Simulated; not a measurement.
# LiCNO: single-point calculation

The run: single-point calculation of LiCNO (R3m, 4 atoms in the cell). Method and program: DFT PBE, scalar-relativistic, plane waves, PAW, no spin polarisation.

The structure derives from a Materials Project entry. It belongs to a series of runs on one base structure; here: as before, with the keys of group charge set back to the reference's. Figures and captions count atoms from 1; the log counts them from 0 in places.

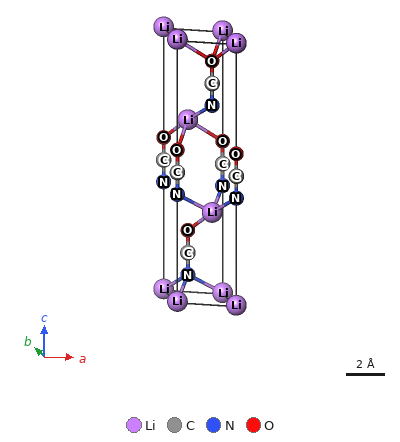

Figure 1. The structure as given in the input (ball-and-stick view of the cell 3 times as large as that of the calculation, set on its symmetry axes, seen slightly off an axis).

## Input file
```yaml
crystal:
  lattice:
    - [1.6439881806, 0.9491570186, 4.7620539288]
    - [-1.6439881806, 0.9491570186, 4.7620539288]
    - [0.0, -1.8983140372, 4.7620539288]
  atoms:
    - { symbol: Li, position: [0.005259, 0.005259, 0.005259] }
    - { symbol: C, position: [0.497462, 0.497462, 0.497462] }
    - { symbol: "N", position: [0.41396, 0.41396, 0.41396] }
    - { symbol: O, position: [0.583319, 0.583319, 0.583319] }
basis:
  ecutwfc: 420
kpoints:
  mp_grid: { kspacing: 0.97 }
hamiltonian:
  xc: pbe
scf:
  occupations: { method: fermi_dirac, width: 0.038 }
  max_iter: 71
output:
  forces: true
  stress: true
  eigenvalues: true
```

Machine: 1 thread of an x86-64 CPU, shared host.

Command:
```bash
dft run input.yaml --threads 1 --pin off --max-ram 1331MiB --backend cpu --events-out ev --progress --plain --runs-dir out
```

## Output
```
basis.fft_grid_basis auto: the FFT boxes are laid along the combinations [[1, 0, -1], [0, 1, -1], [0, 0, 1]] of the cell's own vectors, 3.288, 3.288 and 5.126 Å long. The dense box has 24×24×36 points. Along the cell's own vectors, as sized, it would have 36×36×36, 2.25 times as many. Of the 6 symmetry operations that the crystal satisfies within crystal.symmetry.tolerance (time reversal apart; of a slab, those that keep its plane) the dense box along the cell's own vectors carries 6, and the one as laid loses 4 of those. basis.fft_grid_basis: typed keeps the cell's own vectors: state it where this run's energies or levels are differenced outside the engine with another run's, or held beside a run that keeps those vectors.
Engine: dft, x86_64-unknown-linux-gnu
Pseudopotentials: kind: paw
Pseudopotential: Li, paw, valence charge 3, recommended cutoff 420 eV (normal), Li.paw
Pseudopotential: C, paw, valence charge 4, recommended cutoff 420 eV (normal), C.paw
Pseudopotential: N, paw, valence charge 5, recommended cutoff 420 eV (normal), N.paw
Pseudopotential: O, paw, valence charge 6, recommended cutoff 420 eV (normal), O.paw
Functional definition: PBE
  parameter kappa = 0.804
  parameter beta = 0.06672455060314922
  exchange = pbe_x(kappa = kappa, mu = beta*pi^2/3)
  correlation = pbe_c(beta = beta)
Crystal: 4 atoms, lattice volume = 44.584 Å³
Basis set: ecut = 420 eV, 885 PW (Γ), FFT grids on a1−a3, a2−a3, a3, exchange–correlation on 48×48×72 points (8 copies of the dense FFT grid, shifted against one another)
Bands: 13, of which v1, the nominal top of the filled ones, is band 9 counted from 1 (8 counted from 0)
Symmetry: 6 space group operations
Space group: R3m (ITA 160), of the structure as read, at distance tolerance 3.5e-5 Å
k-points: 6 of 27 (time reversal used)
Non-local potential: Li, projectors of the file, l = 0: 3, l = 1: 2, l = 2: 1
Non-local potential: C, projectors of the file, l = 0: 2, l = 1: 2, l = 2: 1
Non-local potential: N, projectors of the file, l = 0: 2, l = 1: 2, l = 2: 1
Non-local potential: O, projectors of the file, l = 0: 2, l = 1: 2, l = 2: 1
PAW form: soft (Blöchl's): semilocal exchange-correlation on the pseudo side does not see the compensation charge
PAW one-centre angular grid: Li, 110 points (default); XC on 64 Gauss nodes
PAW one-centre angular grid: C, 110 points (default); XC on 64 Gauss nodes
PAW one-centre angular grid: N, 110 points (default); XC on 64 Gauss nodes
PAW one-centre angular grid: O, 110 points (default); XC on 64 Gauss nodes
Initial density: superposition of atomic densities (neutral atoms: chi_scale 0, normalization atom), corrected by the library's trained network
Initial wavefunctions: pseudopotential atomic-orbital guess
Functional: x = pbe(κ = 0.804, μ = 0.2195149727645171), c = pbe(β = 0.06672455060314922)
SCF iter   1: F=—  HF=-1408.512010 eV  |F-HF|=—  |Δ(HF+E_count)|=         —  Δρ=2.71e-3  dr2=3.16e-3  ethr=1.77e-3  ⟨swp⟩=5.7  Hψ=438  notcnv=0
preconditioner: auto → none  [insulator: Δε(μ)=4.828 eV  Ē_g=15.429 eV  σ=0.038 eV  W_gap=1.00  n_scr=8 (ndim 8)  ℏωp=22.2 eV  f_vac=0.015  D(μ)=0.00/eV (n_scr^D=0)  ε∞_Penn≈3.1]
SCF iter   2: F=—  HF=-1408.514194 eV  |F-HF|=—  |Δ(HF+E_count)|=   2.18e-3  Δρ=2.49e-3  dr2=3.20e-3  ethr=1.75e-5  ⟨swp⟩=2.0  Hψ=192  notcnv=0
SCF iter   3: F=—  HF=-1408.513755 eV  |F-HF|=—  |Δ(HF+E_count)|=   4.39e-4  Δρ=7.46e-4  dr2=1.55e-4  ethr=1.75e-5  ⟨swp⟩=2.3  Hψ=108  notcnv=0
SCF iter   4: F=—  HF=-1408.514195 eV  |F-HF|=—  |Δ(HF+E_count)|=   4.40e-4  Δρ=2.00e-4  dr2=6.51e-6  ethr=8.63e-7  ⟨swp⟩=2.8  Hψ=137  notcnv=0
SCF iter   5: F=—  HF=-1408.514240 eV  |F-HF|=—  |Δ(HF+E_count)|=   4.52e-5  Δρ=8.11e-5  dr2=1.81e-6  ethr=3.62e-8  ⟨swp⟩=2.0  Hψ=126  notcnv=0
SCF iter   6: F=—  HF=-1408.514246 eV  |F-HF|=—  |Δ(HF+E_count)|=   5.48e-6  Δρ=3.23e-5  dr2=3.01e-7  ethr=1.01e-8  ⟨swp⟩=2.0  Hψ=115  notcnv=0
SCF iter   7: F=-1408.514246 eV  HF=-1408.514246 eV  |F-HF|=2.42e-8  |Δ(HF+E_count)|=   6.52e-7  Δρ=7.48e-6  dr2=9.50e-9  ethr=5.56e-10  ⟨swp⟩=5.8  Hψ=365  notcnv=0
SCF 1 converged in 7 iterations: F = -1408.514246 eV  dr2 = 9.50e-9
  greatest PAW one-centre occupation: 1.000 electrons in one spin orbital (limit 2), on the Li atom at site 0 (counted from 0), in its partial waves of l = 0
SCF converged after 7 iterations
Free energy (F): -1408.514246 eV
Harris-Foulkes:  -1408.514246 eV  (|F-HF|=2.42e-8)
Internal energy: -1408.514246 eV  (E = F + TS)
E sigma→0 (E₀):  -1408.514246 eV
Fermi energy:    4.123734 eV
--- Per-component energies (eV) ---
  E_band       = -172.564531
  E_kinetic    = 415.331291
  E_local      = -994.129961  (includes V_loc(G=0)·N_el)
  E_nonlocal   = 89.943222
  E_hartree    = 315.950803
  E_xc         = -190.411921
  E_vxc        = -240.550335  (∫ρ·V_xc dr)
  E_paw        = -406.267536  (= ΣΔE_a)
  E_vpaw       = -75.062318  (= ΣTr[D̂ρ^β])
  E_aug_tail   = 0.002590  (compensation charges beyond the density's cutoff)
  E_ewald      = -638.932734
  E_smearing   = -0.000000  (= −TS)
  E_closure    = 0.000000  (closes the sum)
  Σ components = -1408.514246   (vs F -1408.514246, Δ=0.00e0)
--- Forces (eV/Å), atoms counted from 1 ---
  atom   1  Li     0.00000000    -0.00000000     0.07661175
  atom   2  C     -0.00000000     0.00000000     0.08934956
  atom   3  N     -0.00000000     0.00000000     0.18872660
  atom   4  O      0.00000000     0.00000000    -0.35475207
  max |Σ_I F_I| component: 6.42e-5 eV/Å
--- Stress (GPa, compression-positive) ---
        0.761256       0.000000       0.000000
        0.000000       0.761256      -0.000000
        0.000000      -0.000000      -1.560010
  P = ⅓ Tr σ = -0.0125 GPa (-0.125 kbar)
--- Band table (eV; the first three rows and the last of 6) ---
  k-point 0: bands = ["-41.5943", "-19.2594", "-14.5182", "-5.6128", "-2.1437", "-2.1437", "-1.6438", "1.5580", "1.5580", "6.5205", "9.5840", "9.5840", "11.1456"]
  k-point 1: bands = ["-41.5895", "-19.1114", "-14.3121", "-5.2821", "-3.5350", "-2.3745", "-1.6192", "0.3581", "1.1247", "7.8328", "9.0486", "9.4996", "13.0916"]
  k-point 2: bands = ["-41.5895", "-19.1065", "-14.3330", "-5.1306", "-3.4940", "-2.4989", "-1.8248", "0.1986", "1.5037", "8.1883", "8.7692", "9.4551", "12.7791"]
  k-point 5: bands = ["-41.5895", "-19.1026", "-14.3505", "-4.9735", "-3.5627", "-2.4606", "-2.1193", "0.5546", "1.3753", "7.6080", "9.0391", "9.7876", "12.7980"]
```

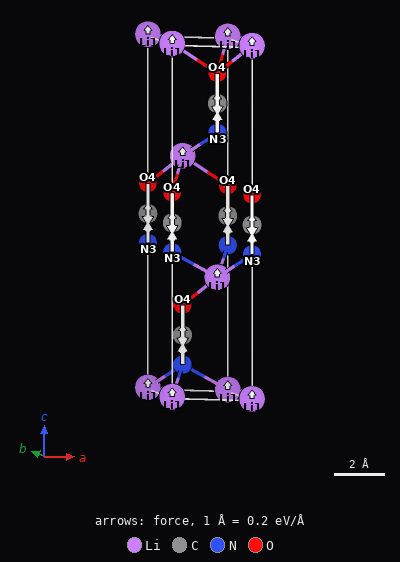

Figure 2. Forces on the atoms as white arrows (ball-and-stick view of the cell 3 times as large as that of the calculation, set on its symmetry axes, seen slightly off an axis; atoms are numbered from 1 in the order of the input). The largest act on O4 (0.35 eV/Å); N3 (0.19 eV/Å). The geometry is not a stationary point of this energy.

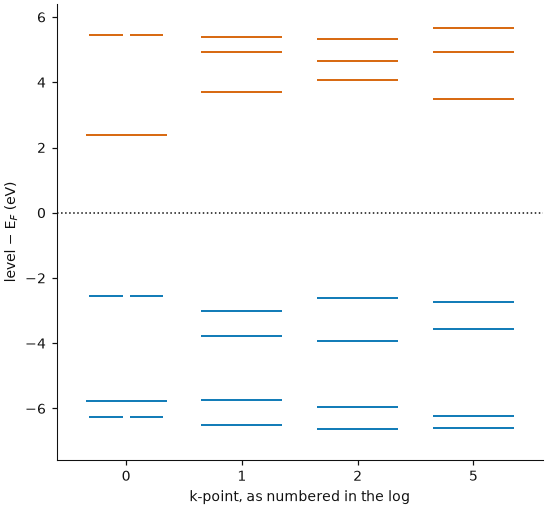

Figure 3. Kohn–Sham levels near the Fermi level (dotted) at the few k-points that the log prints; levels within 0.02 eV of each other stand side by side. Among these points the highest filled and lowest empty levels are 4.96 eV apart; the gap on the full mesh, 4.85 eV, has an edge at a point that isn't printed.

## Summary

```csv
quantity,value
outcome,converged
space group (tolerance 0.01 Å),R3m (160)
electrons treated,18
free energy,−1408.5142 eV
Fermi energy,4.124 eV
gap on the k-point mesh,4.85 eV
pressure,−0.01 GPa
largest force (length of the vector),0.355 eV/Å
wall time,2 s
peak memory,0.29 GiB
```
